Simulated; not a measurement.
# A failed many-body run on PbI2 (P-3m1)

What is wrong with this input for PbI2 (P-3m1)?

Calculated with an electronic-structure code; G0W0 on PBE, plane waves, PAW.

### 1. The structure

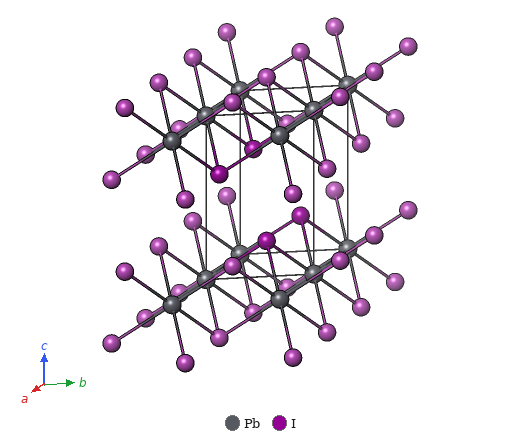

The starting structure, seen slightly off an axis (lead dark grey, iodine purple). 2×1×1 cells are drawn. Some periodic images of atoms are drawn too.

Structure file:

```cif
data_structure
_symmetry_space_group_name_H-M 'P 1'
_symmetry_Int_Tables_number 1
_cell_length_a 4.5550
_cell_length_b 4.5550
_cell_length_c 6.9770
_cell_angle_alpha 90.000
_cell_angle_beta 90.000
_cell_angle_gamma 120.000
_cell_volume 125.36
loop_
_atom_site_label
_atom_site_type_symbol
_atom_site_fract_x
_atom_site_fract_y
_atom_site_fract_z
_atom_site_occupancy
Pb1 Pb 0.00000 0.00000 0.00000 1
I2 I 0.33333 0.66667 0.26500 1
I3 I 0.66667 0.33333 0.73500 1
```

The cell and positions come from the Crystallography Open Database and are kept as given unless a step says otherwise. Spin-orbit coupling is left out unless a step names it. The default PAW set here is soft_2. Its files were made with PBE.

### 2. First try

input.yaml reads:

```yaml
crystal:
  lattice:
    - [4.555, 0.0, 0.0]
    - [-2.2775, 3.9447457142, 0.0]
    - [0.0, 0.0, 6.977]
  atoms:
    - { symbol: Pb, position: [0.0, 0.0, 0.0] }
    - { symbol: I, position: [0.3333333333, 0.6666666667, 0.265] }
    - { symbol: I, position: [0.6666666667, 0.3333333333, 0.735] }
kpoints:
  mp_grid: { grid: [6, 6, 2] }
hamiltonian:
  xc: pbe
scf:
  occupations: { method: fixed }
gw:
  n_empty_bands: 2
  ecut_chi: 80
  qp_bands: [v2, c2]
  qp_kpoints: band_edges
  screening: { model: contour_deformation }
```

Started as:

```bash
dft run input.yaml --threads 3 --pin off --max-ram 92160MiB --backend cuda --events-out ev --progress --plain --runs-dir out --devices 1 --max-vram 13GiB  # rebuilt from the run's record
```

Numbers of over 12 decimals in the logs are rounded to 6 here.

What it wrote:

```text
GPUs: using 1 of 1 available (devices: 1).
Engine: dft, x86_64-unknown-linux-gnu
Pseudopotentials: kind: paw
Pseudopotential: Pb, paw, valence charge 14, recommended cutoff 420 eV (normal), Pb.paw
Pseudopotential: I, paw, valence charge 17, recommended cutoff 420 eV (normal), I.paw
Functional definition: PBE
  parameter kappa = 0.804
  parameter beta = 0.066725
  exchange = pbe_x(kappa = kappa, mu = beta*pi^2/3)
  correlation = pbe_c(beta = beta)
device memory: the entry about to start is reckoned to put 1.0 GiB on a device that reports 38.6 GiB free (of which the cap on the GPU budget leaves the run 13.0 GiB)
GPU FFT provider: cuFFT
GPU libraries: cuBLAS 13.8.2, cuFFT 12.4.0, cuSOLVER 12.3.4
Crystal: 3 atoms, lattice volume = 125.365 Å³
Basis set: ecut = 420 eV, 2453 PW (Γ)
Bands: 29, of which v1, the nominal top of the filled ones, is band 24 counted from 1 (23 counted from 0)
Symmetry: 12 space group operations
Space group: P-3m1 (ITA 164), of the structure as read, at distance tolerance 5.0e-5 Å
k-points: 14 of 72
Non-local potential: Pb, projectors of the file, l = 0: 2, l = 1: 2, l = 2: 2, l = 3: 2
Non-local potential: I, projectors of the file, l = 0: 2, l = 1: 2, l = 2: 2, l = 3: 2
PAW form: soft (Blöchl's): semilocal exchange-correlation on the pseudo side does not see the compensation charge
PAW one-centre angular grid: Pb, 590 points (default); XC on 64 Gauss nodes
PAW one-centre angular grid: I, 590 points (default); XC on 64 Gauss nodes
Initial density: superposition of atomic densities (neutral atoms: chi_scale 0, normalization atom), corrected by the library's trained network
Initial wavefunctions: pseudopotential atomic-orbital guess
GPU buffer pool allocated for 49152 grid points (all kernels)
GPU transforms: local potential and band sums: pruned to the plane-wave sphere, on 30×32×48
Functional: x = pbe(κ = 0.804, μ = 0.219515), c = pbe(β = 0.066725)
SCF iter   1: F=—  HF=-26934.180172 eV  |F-HF|=—  |Δ(HF+E_count)|=         —  Δρ=5.95e-4  dr2=2.74e-4  ethr=1.77e-3  ⟨swp⟩=5.0  Hψ=1594  notcnv=0  defer=37
preconditioner: auto → Resta (q_TF=auto, 2.325 Å⁻¹)  ε∞=2.7  [insulator: Δε(μ)=2.218 eV  Ē_g=13.440 eV  n_scr=22 (ndim 8)  ℏωp=17.5 eV  f_vac=0.121  ε∞_Penn≈2.7]
SCF iter   2: F=—  HF=-26934.179760 eV  |F-HF|=—  |Δ(HF+E_count)|=   4.13e-4  Δρ=3.74e-4  dr2=1.54e-4  ethr=5.71e-7  ⟨swp⟩=3.0  Hψ=1056  notcnv=0  defer=39
SCF iter   3: F=—  HF=-26934.179808 eV  |F-HF|=—  |Δ(HF+E_count)|=   4.87e-5  Δρ=2.27e-4  dr2=3.83e-5  ethr=3.21e-7  ⟨swp⟩=3.0  Hψ=727  notcnv=0  defer=38
SCF iter   4: F=—  HF=-26934.179900 eV  |F-HF|=—  |Δ(HF+E_count)|=   9.23e-5  Δρ=5.44e-5  dr2=2.64e-6  ethr=7.97e-8  ⟨swp⟩=2.0  Hψ=743  notcnv=0  defer=38
SCF iter   5: F=—  HF=-26934.179902 eV  |F-HF|=—  |Δ(HF+E_count)|=   1.81e-6  Δρ=3.26e-5  dr2=1.23e-6  ethr=5.50e-9  ⟨swp⟩=3.0  Hψ=728  notcnv=0  defer=38
SCF iter   6: F=-26934.179902 eV  HF=-26934.179902 eV  |F-HF|=7.50e-8  |Δ(HF+E_count)|=   3.35e-7  Δρ=9.52e-6  dr2=7.61e-8  ethr=2.08e-10  ⟨swp⟩=9.4  Hψ=2200  notcnv=0
SCF 1 converged in 6 iterations: F = -26934.179902 eV  dr2 = 7.61e-8
[...]
device memory: the entry about to start is reckoned to put 1.1 GiB (of the 1.2 GiB reckoned in all, the device holds 0.1 GiB already) on a device that reports 38.5 GiB free (of which the cap on the GPU budget leaves the run 12.9 GiB)
NSCF: frozen V_eff on 14 k-points, pencils in batches of 32, up to order 116
[...]
device memory: the entry about to start is reckoned to put 0.9 GiB on a device that reports 38.6 GiB free (of which the cap on the GPU budget leaves the run 13.0 GiB)
NSCF: frozen V_eff on 14 k-points, pencils in batches of 32, up to order 124
SCF converged after 6 iterations
Free energy (F): -26934.179902 eV
Harris-Foulkes:  -26934.179902 eV  (|F-HF|=7.50e-8)
Internal energy: -26934.179902 eV  (E = F + TS)
E sigma→0 (E₀):  -26934.179902 eV
Fermi energy:    5.163079 eV
--- Per-component energies (eV) ---
  E_band       = -870.768954
  E_kinetic    = 664.339312
  E_local      = -5494.410688  (includes V_loc(G=0)·N_el)
  E_nonlocal   = 168.045928
  E_hartree    = 2671.650854
  E_xc         = -477.282891
  E_vxc        = -389.784571  (∫ρ·V_xc dr)
  E_paw        = -20034.837062  (= ΣΔE_a)
  E_vpaw       = -1162.243959  (= ΣTr[D̂ρ^β])
  E_aug_tail   = 0.000029  (compensation charges beyond the density's cutoff)
  E_ewald      = -4431.685384
  E_smearing   = -0.000000  (= −TS)
  E_closure    = -0.000000  (closes the sum)
  Σ components = -26934.179902   (vs F -26934.179902, Δ=0.00e0)
--- Band table (eV; the first three rows and the last of 14) ---
  k-point 0: bands = [... 20 lower, 4.1318, 4.2229, 4.2229, 4.4461, 7.6211, 8.5177, 8.5177, 11.5702, ... 1 higher]
  k-point 1: bands = [... 20 lower, 3.9969, 4.4013, 4.4013, 5.1631, 7.3786, 8.3310, 8.3310, 11.5788, ... 1 higher]
  k-point 2: bands = [... 20 lower, 3.6884, 4.4149, 4.5206, 4.9283, 7.9828, 8.4197, 8.6833, 11.5457, ... 1 higher]
  k-point 13: bands = [... 20 lower, 2.4822, 4.3867, 4.3867, 5.0779, 8.5345, 8.5345, 9.3305, 12.2158, ... 1 higher]
```

It took 4.6 s on 1 × NVIDIA H100 80GB HBM3 (shared by 6 runs) with 3 threads of AMD EPYC 7R13 (Zen 3), shared host; peak memory 0.98 GiB.

**What went wrong?**

The self-consistent loop converged; the step after it was not made. The program's words: G₀W₀ refused: the quasiparticle rows reach c2, inside the degenerate multiplet of c2 to c3 at k-index 0, which gw.n_empty_bands = 2 cuts: a row's own level would stand in its own sum at a weight under one; raise gw.n_empty_bands to 3 or more, or end gw.qp_bands at c1 or below

The fault: two empty bands. The screening and the self-energy are sums over empty states, and two bands hold almost none of them; where the cut also splits a degenerate level, the program refuses for that.

### 3. A better input

G0W0 replaces the xc potential by the self-energy, built once from these orbitals. Only a window of levels is corrected, while the sums run over the empty bands that the input names.

Edit input.yaml of step 2 so:

```diff
@@ -16,4 +16,4 @@
 gw:
-  n_empty_bands: 2
-  ecut_chi: 80
+  n_empty_bands: 132
+  ecut_chi: 60
   qp_bands: [v2, c2]
```

What it wrote:

```text
GPUs: using 1 of 1 available (devices: 1).
[...]
GPU FFT provider: cuFFT
GPU libraries: cuBLAS 13.8.2, cuFFT 12.4.0, cuSOLVER 12.3.4
Crystal: 3 atoms, lattice volume = 125.365 Å³
Basis set: ecut = 420 eV, 2453 PW (Γ)
Bands: 29, of which v1, the nominal top of the filled ones, is band 24 counted from 1 (23 counted from 0)
[... 1 set-up line as in the run before ...]
[...]
k-points: 14 of 72
[...]
GPU buffer pool allocated for 49152 grid points (all kernels)
[...]
SCF iter   1: F=—  HF=-26934.180172 eV  |F-HF|=—  |Δ(HF+E_count)|=         —  Δρ=5.95e-4  dr2=2.74e-4  ethr=1.77e-3  ⟨swp⟩=5.0  Hψ=1594  notcnv=0  defer=37
[...]
SCF iter   6: F=-26934.179902 eV  HF=-26934.179902 eV  |F-HF|=7.50e-8  |Δ(HF+E_count)|=   3.35e-7  Δρ=9.52e-6  dr2=7.61e-8  ethr=2.08e-10  ⟨swp⟩=9.4  Hψ=2200  notcnv=0
SCF 1 converged in 6 iterations: F = -26934.179902 eV  dr2 = 7.61e-8
[...]
0    23      4.2229   -17.3307     2.2792   -14.5222  0.7510     3.6877     3.6937  root
     0    24      4.4461   -17.3332     2.2332   -14.6333  0.7503     3.9748     3.9794  root
     0    25      7.6211    -7.5749    -3.1420   -11.1275  0.7959     8.0340     8.0317  root
     0    26      8.5177    -8.5380    -3.2744   -12.3743  0.7829     9.0848     9.0797  root
     1    23      4.4013   -17.4463     2.2085   -14.7289  0.7546     3.8870     3.8923  root
     1    24      5.1631   -17.2543     1.5356   -15.3454  0.7710     4.7876     4.7898  root
     1    25      7.3786    -7.4350    -3.1495   -10.9899  0.7998     7.7861     7.7840  root
     1    26      8.3310    -8.3270    -3.1869   -12.0476  0.7871     8.8689     8.8646  root
[...]
13    23      4.3867   -17.4043     2.2758   -14.6073  0.7515     3.8597     3.8655  root
    13    24      5.0779   -17.3909     1.7042   -15.2883  0.7673     4.6768     4.6795  root
    13    25      8.5345    -8.0406    -3.2520   -11.8026  0.7874     9.0486     9.0445  root
    13    26      8.5345    -8.0406    -3.2520   -11.8026  0.7874     9.0486     9.0445  root
[key lines of the parts left out:]
SCF converged after 6 iterations
Free energy (F): -26934.179902 eV
Fermi energy:    5.163079 eV
```

The job ended after 14 s (1 × NVIDIA H100 80GB HBM3 (shared by 6 runs) with 3 threads; peak memory 1.2 GiB).

This step gave:

* bands summed: 156
* RPA ε∞ on this mesh (eigenvalues): 4.663, 6.285, 6.285
* plane waves in the screening matrix: 135
* q-points in the mesh: 72
* G0W0 gap on the mesh: 2.994 eV
* k of the valence top: 0, 0, -0.5
* k of the conduction bottom: 0, 0, -0.5
* starting gap on the mesh: 2.215 eV
* Z at the valence top: 0.7710
* Z at the conduction bottom: 0.7998
* least direct G0W0 gap on the computed points: 2.994 eV

The gap on the mesh goes from 2.22 eV to 2.99 eV, a correction of +0.78 eV. Between the two edge states, bare exchange in place of the xc potential would open the gap by 5.46 eV, and correlation takes back 4.69 eV.

### 4. What came out

```yaml
first_try: the many-body step was refused after 4.6 s
better_run: G0W0 gap on the mesh 2.99 eV (6×6×2 mesh, 132 empty bands, screening to 60 eV)
```

The second run differs in: empty bands and screening cutoff (eV). Bands and cutoff are finite, so the gap is not at the basis limit. The miss can reach some tenths of an eV and take either sign; the mesh is an error of its own. The 6×6×2 mesh is coarse for this cell (its supercell is 14 Å along the shortest edge). The RPA ε∞ on it, from the PBE start, is 4.66 and 6.28; such meshes misread the long-range screening, most where the gap is narrow. Where an edge is built on 6p states of lead, bismuth or thallium, scalar-relativistic gaps usually stand too wide, by a few tenths to over one eV. The many-body steps are scalar-relativistic: spin-orbit coupling is not in them.

[Paths, hosts, dates, memory and timing lines, banners, echoed tables and standing remarks are left out of the program output.]

[Logs are printed without paths, hosts, clocks, repeated set-up lines and the standing remarks that a program may print on its own settings, such as how far it seeks lower states.]

[Runs of the session that timed out or met a known fault of the program may be left out.]

[Cells called generated may have been cut or substituted from an entry of the Crystallography Open Database or the Materials Project.]

[Hosts, paths, dates, database ids (printed as entryN), source tags and the programs' standing remarks are cut or masked in the printed files.]
